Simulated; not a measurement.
Geometry relaxation, with input and output: ZrGe₁₅Se₃₂ (charge −1) (part 1 of 4)

ZrGe₁₅Se₃₂ (defect cell, 48 atoms in the cell, total charge −1), computed with DFT PBE, scalar-relativistic, plane waves, PAW, spin-polarised.

The structure derives from an entry of the Crystallography Open Database. It belongs to a series of runs on one base structure; here: Zr on a Ge site (b), charge -1, atoms relaxed at the host's cell. Figures and captions count atoms from 1; the log counts them from 0 in places.

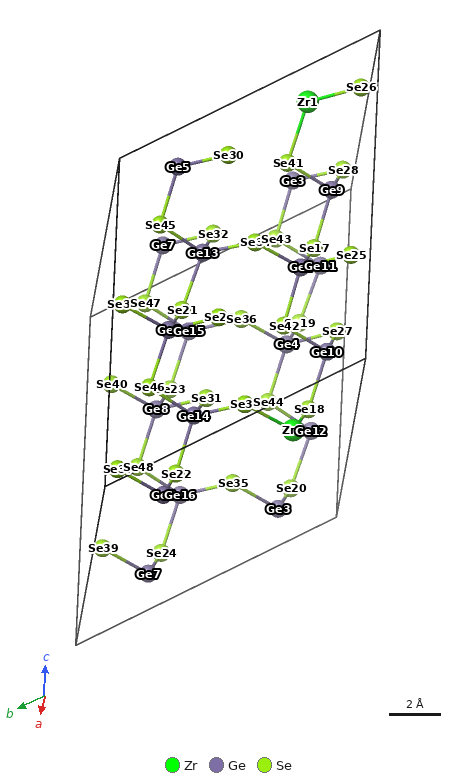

**Figure 1.** The starting structure (ball-and-stick view of the cell of the calculation, seen at an oblique angle; atoms are numbered from 1 in the order of the input). An atom can appear more than once, as a periodic image.

Input
```yaml
crystal:
  lattice:
    - [12.1348687744, 0.0, 0.0]
    - [0.0, 12.1348687744, 0.0]
    - [-6.0674343872, -6.0674343872, 9.6513662912]
  atoms:
    - { symbol: Zr, position: [0.25, 0.25, 0.0], spin: 0.2 }
    - { symbol: Ge, position: [0.2525895697, 0.2491951126, 0.496676213] }
    - { symbol: Ge, position: [0.7518874074, 0.2518874074, 0.0037748149] }
    - { symbol: Ge, position: [0.7525188996, 0.2474104303, 0.503323787] }
    - { symbol: Ge, position: [0.2481125926, 0.7481125926, -0.0037748149] }
    - { symbol: Ge, position: [0.2508048874, 0.7559133567, 0.503323787] }
    - { symbol: Ge, position: [0.75, 0.75, 0.0] }
    - { symbol: Ge, position: [0.7440866433, 0.7474811004, 0.496676213] }
    - { symbol: Ge, position: [0.380391731, 0.1301179032, 0.7482702494] }
    - { symbol: Ge, position: [0.3818476538, 0.119608269, 0.2517297506] }
    - { symbol: Ge, position: [0.8678785184, 0.1181523462, 0.7482702494] }
    - { symbol: Ge, position: [0.8773604716, 0.1247142259, 0.2523109363] }
    - { symbol: Ge, position: [0.3752857741, 0.6250495353, 0.7476890637] }
    - { symbol: Ge, position: [0.3698820968, 0.6321214816, 0.2517297506] }
    - { symbol: Ge, position: [0.8724032896, 0.6226395284, 0.7476890637] }
    - { symbol: Ge, position: [0.8749504647, 0.6275967104, 0.2523109363] }
    - { symbol: Se, position: [0.4323270666, 0.1840606839, 0.6169070341] }
    - { symbol: Se, position: [0.4389656661, 0.1770773869, 0.1264148221], spin: 0.2 }
    - { symbol: Se, position: [0.9305815552, 0.1848393874, 0.6306988701] }
    - { symbol: Se, position: [0.9315670159, 0.1899997295, 0.1290368721] }
    - { symbol: Se, position: [0.4304263781, 0.6916387656, 0.62576478] }
    - { symbol: Se, position: [0.4265457302, 0.6872383065, 0.1238461592] }
    - { symbol: Se, position: [0.9226594615, 0.6822199872, 0.6184961564] }
    - { symbol: Se, position: [0.9287239117, 0.6869513321, 0.1251080787] }
    - { symbol: Se, position: [0.0658739856, 0.0695736219, 0.37423522] }
    - { symbol: Se, position: [0.0506625648, 0.0610343339, 0.8735851779], spin: 0.2 }
    - { symbol: Se, position: [0.5671536498, 0.0676729334, 0.3830929659] }
    - { symbol: Se, position: [0.5633921473, 0.0734542698, 0.8761538408] }
    - { symbol: Se, position: [0.0637238308, 0.5773405385, 0.3815038436] }
    - { symbol: Se, position: [0.0609628575, 0.5684329841, 0.8709631279] }
    - { symbol: Se, position: [0.5541405173, 0.5694184448, 0.3693011299] }
    - { symbol: Se, position: [0.5618432534, 0.5712760883, 0.8748919213] }
    - { symbol: Se, position: [0.1874491559, 0.4493374352, 0.1264148221], spin: 0.2 }
    - { symbol: Se, position: [0.1958366949, 0.4362761692, 0.6184961564] }
    - { symbol: Se, position: [0.6974698561, 0.4390371425, 0.1290368721] }
    - { symbol: Se, position: [0.6953384019, 0.4341260144, 0.62576478] }
    - { symbol: Se, position: [0.197300429, 0.9366078527, 0.1238461592] }
    - { symbol: Se, position: [0.2001173149, 0.9458594827, 0.6306988701] }
    - { symbol: Se, position: [0.6963841669, 0.9381567466, 0.1251080787] }
    - { symbol: Se, position: [0.6845799675, 0.9328463502, 0.6169070341] }
    - { symbol: Se, position: [0.3229226131, 0.3125508441, 0.8735851779], spin: 0.2 }
    - { symbol: Se, position: [0.3151606126, 0.2998826851, 0.3693011299] }
    - { symbol: Se, position: [0.8127616935, 0.302699571, 0.8761538408] }
    - { symbol: Se, position: [0.8177800128, 0.3041633051, 0.3815038436] }
    - { symbol: Se, position: [0.3100002705, 0.8025301439, 0.8709631279] }
    - { symbol: Se, position: [0.3159393161, 0.8154200325, 0.3830929659] }
    - { symbol: Se, position: [0.8130486679, 0.8036158331, 0.8748919213] }
    - { symbol: Se, position: [0.8083612344, 0.8046615981, 0.37423522] }
  host:
    lattice:
      - [-3.0337171936, 3.0337171936, 4.8256831456]
      - [3.0337171936, -3.0337171936, 4.8256831456]
      - [3.0337171936, 3.0337171936, -4.8256831456]
    atoms:
      - { symbol: Ge, position: [0.5, 0.5, 0.0] }
      - { symbol: Ge, position: [0.25, 0.75, 0.5] }
      - { symbol: Se, position: [0.3750274924, 0.8587220912, -0.0162757884] }
      - { symbol: Se, position: [0.1412779088, 0.1250021204, 0.5163054012] }
      - { symbol: Se, position: [0.8749978796, 0.3913032808, 1.0162757884] }
      - { symbol: Se, position: [0.6086967192, 0.6249725076, 0.4836945988] }
total_charge: -1
basis:
  ecutwfc: 420
  xc_grid: 2
kpoints:
  mp_grid: { grid: [2, 2, 2], shift: [0.0, 0.0, 0.0] }
hamiltonian:
  xc: pbe
scf:
  occupations: { method: gaussian, width: 0.01 }
output:
  forces: true
  stress: false
  eigenvalues: true
  populations: true
  charged_corrections:
    defect_position: [0.25, 0.25, 0.0]
    epsilon: [[9.9769, 0.0, 0.0], [0.0, 9.9769, 0.0], [0.0, 0.0, 11.1773]]
  write_density: true
  write_potential: true
  elf: true
  volumetric_format: npy
magnetization:
  spin_polarized: true
relax:
  adjacent_minimum: "off"
  f_tol: 0.025
  max_steps: 45
```

Launched with:
```bash
dft run input.yaml --threads 4 --pin off --max-ram 10240MiB --backend cpu --events-out ev --progress --plain --runs-dir out
```

Output
```
Engine: dft, x86_64-unknown-linux-gnu
Pseudopotentials: kind: paw
Pseudopotential: Zr, paw, valence charge 12, recommended cutoff 420 eV (normal), Zr.paw
Pseudopotential: Ge, paw, valence charge 14, recommended cutoff 420 eV (normal), Ge.paw
Pseudopotential: Se, paw, valence charge 16, recommended cutoff 420 eV (normal), Se.paw
Functional definition: PBE
  parameter kappa = 0.804
  parameter beta = 0.06672455060314922
  exchange = pbe_x(kappa = kappa, mu = beta*pi^2/3)
  correlation = pbe_c(beta = beta)
Crystal: 48 atoms, lattice volume = 1421.212 Å³
Basis set: ecut = 420 eV, 27777 PW (Γ), exchange–correlation on 180×180×180 points (8 copies of the dense FFT grid, shifted against one another)
Bands: 442, of which v1, the nominal top of the filled ones, is band 368 counted from 1 (367 counted from 0)
Symmetry: 4 space group operations
Space group: I-4 (ITA 82), of the structure as read, at distance tolerance 1.1e-4 Å
Magnetic group: BNS 82.39 (UNI 699), of the structure as read, at distance tolerance 1.1e-4 Å
k-points: 4 of 8
Non-local potential: Zr, projectors of the file, l = 0: 3, l = 1: 2, l = 2: 2, l = 3: 2
Non-local potential: Ge, projectors of the file, l = 0: 2, l = 1: 2, l = 2: 3, l = 3: 1
Non-local potential: Se, projectors of the file, l = 0: 2, l = 1: 2, l = 2: 3, l = 3: 1
PAW form: soft (Blöchl's): semilocal exchange-correlation on the pseudo side does not see the compensation charge
PAW one-centre angular grid: Zr, 590 points (default); XC on 64 Gauss nodes
PAW one-centre angular grid: Ge, 590 points (default); XC on 64 Gauss nodes
PAW one-centre angular grid: Se, 590 points (default); XC on 64 Gauss nodes
Initial density: superposition of atomic densities (chi_scale 0.1, normalization cell, long waves kept (reshape's long-wave potential 0.28 eV rms))
Starting moments: Σ|m| = 1 μB on 5 of 48 sites
Initial wavefunctions: pseudopotential atomic-orbital guess
Functional: x = pbe(κ = 0.804, μ = 0.2195149727645171), c = pbe(β = 0.06672455060314922)
SCF iter   1: F=—  HF=-243633.205803 eV  |F-HF|=—  |Δ(HF+E_count)|=         —  Δρ=1.86e-2 (↑1.86e-2 ↓1.78e-2)  dr2=6.05e1  dr2_m=5.61e-2  M=1.000 μB ∫|m|=1.087 μB  β_m=0.30  ethr=3.10e-3  ⟨swp⟩=6.0  Hψ=12357  notcnv=0  defer=2
Mixer restart at iter 1: flushing history
preconditioner: auto → Resta (q_TF=auto, 2.444 Å⁻¹)  ε∞=3.6  [insulator: Δε(μ)=0.067 eV  Ē_g=9.753 eV  σ=0.010 eV  W_gap=1.00  n_scr=346 (ndim 8)  ℏωp=15.8 eV  f_vac=0.122  D(μ)=0.00/eV (n_scr^D=0)  ε∞_Penn≈3.6]
spin=Collinear: Resta preconditioning applied to the charge; magnetization (m = ρ↑ − ρ↓) channel mixes plain (no charge-response kernel on spin).
SCF iter   2: F=—  HF=-243627.850688 eV  |F-HF|=—  |Δ(HF+E_count)|=    5.36e0  Δρ=1.15e-2 (↑1.15e-2 ↓1.15e-2)  dr2=1.47e1  dr2_m=2.35e-2  M=0.860 μB ∫|m|=0.919 μB  β_m=0.44  ethr=3.10e-3  ⟨swp⟩=3.0  Hψ=5807  notcnv=0  defer=541
preconditioner: auto → Kerker (q_TF=auto, 2.444 Å⁻¹)  [metal: Δε(μ)=0.002 eV  Ē_g=9.745 eV  σ=0.010 eV  W_gap=0.12  n_scr=346 (ndim 8)  ℏωp=15.8 eV  f_vac=0.127  D(μ)=13.94/eV (n_scr^D=60)]
spin=Collinear: Kerker preconditioning applied to the charge; magnetization (m = ρ↑ − ρ↓) channel mixes plain (no charge-response kernel on spin).
SCF iter   3: F=—  HF=-243626.669734 eV  |F-HF|=—  |Δ(HF+E_count)|=    1.18e0  Δρ=5.61e-3 (↑5.34e-3 ↓5.61e-3)  dr2=2.19e0  dr2_m=3.57e-3  M=0.750 μB ∫|m|=0.804 μB  β_m=0.72  ethr=2.00e-3  ⟨swp⟩=2.9  Hψ=4372  notcnv=0  defer=507
SCF iter   4: F=—  HF=-243627.149995 eV  |F-HF|=—  |Δ(HF+E_count)|=   4.80e-1  Δρ=1.78e-3 (↑1.64e-3 ↓1.78e-3)  dr2=4.04e-1  dr2_m=5.48e-4  M=0.750 μB ∫|m|=0.840 μB  β_m=0.73  ethr=2.97e-4  ⟨swp⟩=2.0  Hψ=6833  notcnv=0  defer=507
SCF iter   5: F=—  HF=-243627.040588 eV  |F-HF|=—  |Δ(HF+E_count)|=   1.09e-1  Δρ=8.92e-4 (↑8.92e-4 ↓8.00e-4)  dr2=1.34e-1  dr2_m=8.80e-4  M=0.750 μB ∫|m|=0.858 μB  β_m=0.78  ethr=5.50e-5  ⟨swp⟩=2.4  Hψ=6467  notcnv=0  defer=515
preconditioner: auto → Resta (q_TF=auto, 2.444 Å⁻¹)  ε∞=3.6  [insulator: Δε(μ)=0.128 eV  Ē_g=9.707 eV  σ=0.010 eV  W_gap=1.00  n_scr=346 (ndim 8)  ℏωp=15.8 eV  f_vac=0.154  D(μ)=0.00/eV (n_scr^D=0)  ε∞_Penn≈3.6]
spin=Collinear: Resta preconditioning applied to the charge; magnetization (m = ρ↑ − ρ↓) channel mixes plain (no charge-response kernel on spin).
SCF iter   6: F=—  HF=-243627.093871 eV  |F-HF|=—  |Δ(HF+E_count)|=         —  Δρ=5.52e-4 (↑5.52e-4 ↓4.67e-4)  dr2=3.09e-2  dr2_m=8.37e-5  M=0.750 μB ∫|m|=0.888 μB  β_m=0.78  ethr=1.82e-5  ⟨swp⟩=2.6  Hψ=5341  notcnv=0  defer=515
SCF iter   7: F=—  HF=-243627.110436 eV  |F-HF|=—  |Δ(HF+E_count)|=   1.66e-2  Δρ=1.82e-4 (↑1.82e-4 ↓1.78e-4)  dr2=2.82e-3  dr2_m=2.44e-5  M=0.750 μB ∫|m|=0.891 μB  β_m=0.89  ethr=4.21e-6  ⟨swp⟩=2.0  Hψ=6825  notcnv=0  defer=515
SCF iter   8: F=—  HF=-243627.112835 eV  |F-HF|=—  |Δ(HF+E_count)|=   2.40e-3  Δρ=8.80e-5 (↑8.79e-5 ↓8.80e-5)  dr2=9.33e-4  dr2_m=2.59e-6  M=0.750 μB ∫|m|=0.892 μB  β_m=0.83  ethr=3.83e-7  ⟨swp⟩=2.0  Hψ=6339  notcnv=0  defer=515
SCF iter   9: F=—  HF=-243627.112874 eV  |F-HF|=—  |Δ(HF+E_count)|=   3.92e-5  Δρ=2.89e-5 (↑2.89e-5 ↓2.83e-5)  dr2=9.22e-5  dr2_m=1.12e-7  M=0.750 μB ∫|m|=0.892 μB  β_m=0.80  ethr=1.27e-7  ⟨swp⟩=2.0  Hψ=6052  notcnv=0  defer=515
SCF iter  10: F=—  HF=-243627.112928 eV  |F-HF|=—  |Δ(HF+E_count)|=   5.39e-5  Δρ=1.20e-5 (↑1.20e-5 ↓1.14e-5)  dr2=1.62e-5  dr2_m=2.24e-8  M=0.750 μB ∫|m|=0.892 μB  β_m=0.89  ethr=1.25e-8  ⟨swp⟩=2.0  Hψ=6036  notcnv=0  defer=515
SCF iter  11: F=-243627.112942 eV  HF=-243627.112943 eV  |F-HF|=1.52e-6  |Δ(HF+E_count)|=   1.55e-5  Δρ=5.12e-6 (↑5.12e-6 ↓5.09e-6)  dr2=3.67e-6  dr2_m=2.22e-9  M=0.750 μB ∫|m|=0.892 μB  ethr=2.13e-9  ⟨swp⟩=14.0  Hψ=31364  notcnv=0
SCF 1 converged in 11 iterations: F = -243627.112942 eV  dr2 = 3.67e-6
  greatest PAW one-centre occupation: 1.000 electrons in one spin orbital (limit 2), on the Se atom at site 16 (counted from 0), in its partial waves of l = 2
relax step   1: F+E_penalty+E_count = -243627.11294175 eV  Δ(F+E_penalty+E_count) = +0.000e0 eV  max|allowed force component| = 2.101e-1 eV/Å  Δτ_max = 0.0000 Å  (11 SCF iters, dr2 threshold 1.56e-5 eV, accepted)
Initial density: handed on by an earlier stage of this run
Starting moments: Σ|m| = 1 μB on 5 of 48 sites; this step starts from the density that it was given
Initial wavefunctions: those handed on with the density
iter 1 solved again at ethr=7.23e-6 eV; its pass at ethr=3.10e-3 eV (dr2=5.32e-2 eV) is discarded
SCF iter   1: F=—  HF=-243627.164378 eV  |F-HF|=—  |Δ(HF+E_count)|=         —  Δρ=1.02e-3 (↑1.02e-3 ↓9.94e-4)  dr2=5.33e-2  dr2_m=1.10e-3  M=0.750 μB ∫|m|=0.886 μB  β_m=0.65  ethr=7.23e-6  ⟨swp⟩=2.0  Hψ=12037  notcnv=0  defer=524
preconditioner: auto → Resta (q_TF=auto, 2.444 Å⁻¹)  ε∞=3.7  [insulator: Δε(μ)=0.137 eV  Ē_g=9.678 eV  σ=0.010 eV  W_gap=1.00  n_scr=346 (ndim 8)  ℏωp=15.8 eV  f_vac=0.160  D(μ)=0.00/eV (n_scr^D=0)  ε∞_Penn≈3.7]
spin=Collinear: Resta preconditioning applied to the charge; magnetization (m = ρ↑ − ρ↓) channel mixes plain (no charge-response kernel on spin).
SCF iter   2: F=—  HF=-243627.155713 eV  |F-HF|=—  |Δ(HF+E_count)|=   8.66e-3  Δρ=4.30e-4 (↑4.30e-4 ↓4.29e-4)  dr2=8.51e-3  dr2_m=1.58e-4  M=0.750 μB ∫|m|=0.883 μB  β_m=0.61  ethr=7.23e-6  ⟨swp⟩=2.0  Hψ=4203  notcnv=0  defer=524
SCF iter   3: F=—  HF=-243627.154853 eV  |F-HF|=—  |Δ(HF+E_count)|=   8.60e-4  Δρ=1.45e-4 (↑1.40e-4 ↓1.45e-4)  dr2=1.56e-3  dr2_m=1.13e-5  M=0.750 μB ∫|m|=0.882 μB  β_m=0.65  ethr=1.16e-6  ⟨swp⟩=2.0  Hψ=6188  notcnv=0  defer=524
SCF iter   4: F=—  HF=-243627.154840 eV  |F-HF|=—  |Δ(HF+E_count)|=   1.25e-5  Δρ=4.81e-5 (↑4.81e-5 ↓4.58e-5)  dr2=1.62e-4  dr2_m=6.37e-7  M=0.750 μB ∫|m|=0.882 μB  β_m=0.77  ethr=2.12e-7  ⟨swp⟩=2.0  Hψ=6249  notcnv=0  defer=524
SCF iter   5: F=—  HF=-243627.154903 eV  |F-HF|=—  |Δ(HF+E_count)|=   6.29e-5  Δρ=1.64e-5 (↑1.64e-5 ↓1.54e-5)  dr2=2.73e-5  dr2_m=9.62e-8  M=0.750 μB ∫|m|=0.882 μB  β_m=0.80  ethr=2.20e-8  ⟨swp⟩=2.0  Hψ=6404  notcnv=0  defer=524
SCF iter   6: F=—  HF=-243627.154913 eV  |F-HF|=—  |Δ(HF+E_count)|=   9.52e-6  Δρ=6.94e-6 (↑6.94e-6 ↓6.36e-6)  dr2=6.51e-6  dr2_m=9.84e-9  M=0.750 μB ∫|m|=0.882 μB  β_m=0.78  ethr=3.72e-9  ⟨swp⟩=2.0  Hψ=6404  notcnv=0  defer=524
SCF iter   7: F=-243627.154912 eV  HF=-243627.154914 eV  |F-HF|=1.63e-6  |Δ(HF+E_count)|=   1.40e-6  Δρ=4.28e-6 (↑4.28e-6 ↓3.28e-6)  dr2=2.75e-6  dr2_m=1.01e-8  M=0.750 μB ∫|m|=0.882 μB  ethr=3.75e-10  ⟨swp⟩=13.8  Hψ=31664  notcnv=0
SCF 2 converged in 7 iterations: F = -243627.154912 eV  dr2 = 2.75e-6
relax step   2: F+E_penalty+E_count = -243627.15491234 eV  Δ(F+E_penalty+E_count) = -4.197e-2 eV  max|allowed force component| = 8.101e-2 eV/Å  Δτ_max = 0.0658 Å  (7 SCF iters, dr2 threshold 2.76e-6 eV, accepted)
SCF iter   1: F=—  HF=-243627.166997 eV  |F-HF|=—  |Δ(HF+E_count)|=         —  Δρ=5.36e-4 (↑5.36e-4 ↓5.25e-4)  dr2=1.14e-2  dr2_m=3.38e-4  M=0.750 μB ∫|m|=0.882 μB  β_m=0.65  ethr=1.94e-5  ⟨swp⟩=3.0  Hψ=5312  notcnv=0  defer=522
preconditioner: auto → Resta (q_TF=auto, 2.444 Å⁻¹)  ε∞=3.7  [insulator: Δε(μ)=0.140 eV  Ē_g=9.681 eV  σ=0.010 eV  W_gap=1.00  n_scr=346 (ndim 8)  ℏωp=15.8 eV  f_vac=0.159  D(μ)=0.00/eV (n_scr^D=0)  ε∞_Penn≈3.7]
spin=Collinear: Resta preconditioning applied to the charge; magnetization (m = ρ↑ − ρ↓) channel mixes plain (no charge-response kernel on spin).
SCF iter   2: F=—  HF=-243627.166095 eV  |F-HF|=—  |Δ(HF+E_count)|=   9.02e-4  Δρ=2.29e-4 (↑2.29e-4 ↓2.28e-4)  dr2=1.89e-3  dr2_m=4.86e-5  M=0.750 μB ∫|m|=0.883 μB  β_m=0.62  ethr=1.55e-6  ⟨swp⟩=2.0  Hψ=4551  notcnv=0  defer=522
SCF iter   3: F=—  HF=-243627.166069 eV  |F-HF|=—  |Δ(HF+E_count)|=   2.58e-5  Δρ=7.04e-5 (↑6.99e-5 ↓7.04e-5)  dr2=3.44e-4  dr2_m=3.35e-6  M=0.750 μB ∫|m|=0.883 μB  β_m=0.66  ethr=2.57e-7  ⟨swp⟩=2.0  Hψ=6186  notcnv=0  defer=522
SCF iter   4: F=—  HF=-243627.166081 eV  |F-HF|=—  |Δ(HF+E_count)|=   1.16e-5  Δρ=2.23e-5 (↑2.22e-5 ↓2.23e-5)  dr2=3.22e-5  dr2_m=1.14e-7  M=0.750 μB ∫|m|=0.883 μB  β_m=0.76  ethr=4.68e-8  ⟨swp⟩=2.0  Hψ=6100  notcnv=0  defer=522
SCF iter   5: F=—  HF=-243627.166090 eV  |F-HF|=—  |Δ(HF+E_count)|=   9.87e-6  Δρ=6.78e-6 (↑6.78e-6 ↓6.65e-6)  dr2=3.94e-6  dr2_m=1.22e-8  M=0.750 μB ∫|m|=0.883 μB  β_m=0.78  ethr=4.38e-9  ⟨swp⟩=2.0  Hψ=6372  notcnv=0  defer=522
SCF iter   6: F=—  HF=-243627.166093 eV  |F-HF|=—  |Δ(HF+E_count)|=   2.15e-6  Δρ=2.59e-6 (↑2.59e-6 ↓2.57e-6)  dr2=6.44e-7  dr2_m=7.75e-10  M=0.750 μB ∫|m|=0.883 μB  β_m=0.82  ethr=5.36e-10  ⟨swp⟩=2.0  Hψ=6404  notcnv=0  defer=522
SCF iter   7: F=—  HF=-243627.166093 eV  |F-HF|=—  |Δ(HF+E_count)|=   4.60e-7  Δρ=1.08e-6 (↑1.08e-6 ↓1.02e-6)  dr2=1.15e-7  dr2_m=1.97e-10  M=0.750 μB ∫|m|=0.883 μB  β_m=0.79  ethr=8.76e-11  ⟨swp⟩=2.0  Hψ=6404  notcnv=0  defer=522
SCF iter   8: F=-243627.166093 eV  HF=-243627.166093 eV  |F-HF|=1.99e-8  |Δ(HF+E_count)|=   5.85e-8  Δρ=5.31e-7 (↑5.31e-7 ↓3.90e-7)  dr2=3.80e-8  dr2_m=1.95e-10  M=0.750 μB ∫|m|=0.883 μB  ethr=1.36e-11  ⟨swp⟩=12.5  Hψ=23032  notcnv=0
SCF 3 converged in 8 iterations: F = -243627.166093 eV  dr2 = 3.80e-8
  greatest PAW one-centre occupation: 1.000 electrons in one spin orbital (limit 2), on the Se atom at site 39 (counted from 0), in its partial waves of l = 2
relax step   3: F+E_penalty+E_count = -243627.16609310 eV  Δ(F+E_penalty+E_count) = -1.118e-2 eV  max|allowed force component| = 2.163e-2 eV/Å  Δτ_max = 0.0236 Å  (8 SCF iters, accepted)
```

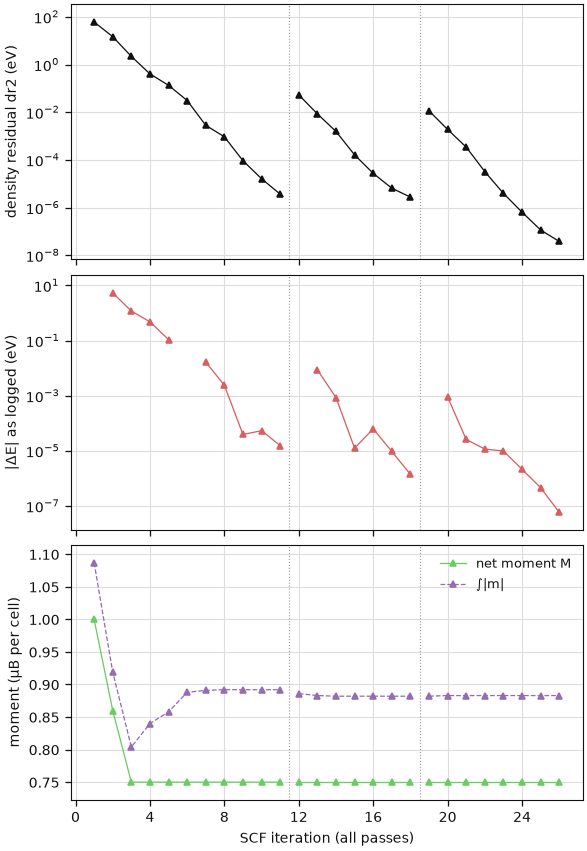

**Figure 2.** Convergence of the self-consistent field: density residual dr2, size of the energy change and magnetic moment against the SCF iteration. The dotted lines part the SCF passes of the relaxation: geometry steps, rejected trials and re-solves on a re-selected basis. The passes take 11, 7 and 8 iterations. The net moment goes from 1.0 to 0.8 μB per cell.

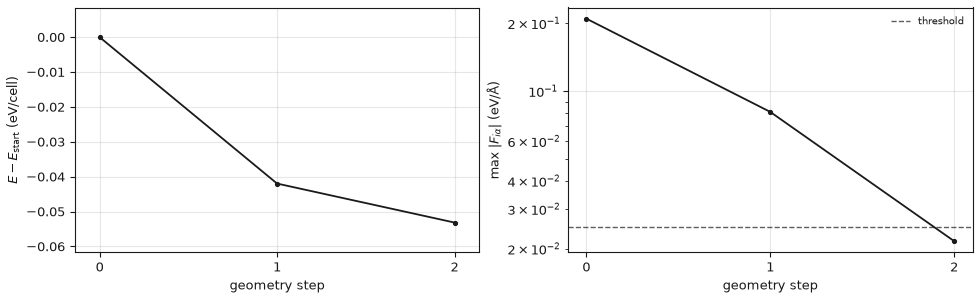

**Figure 3.** Progress of the relaxation, step by step (the first geometry is step 0 here and step 1 in the log).

Run time: the PBE relaxation behind this (48 atoms in its input) took 8.7 min on 4 threads of Intel Xeon Platinum 8259CL (Skylake/Cascade Lake), with a peak memory of 7.4 GiB. The machine was shared, so the time is rough. The program was a development build.
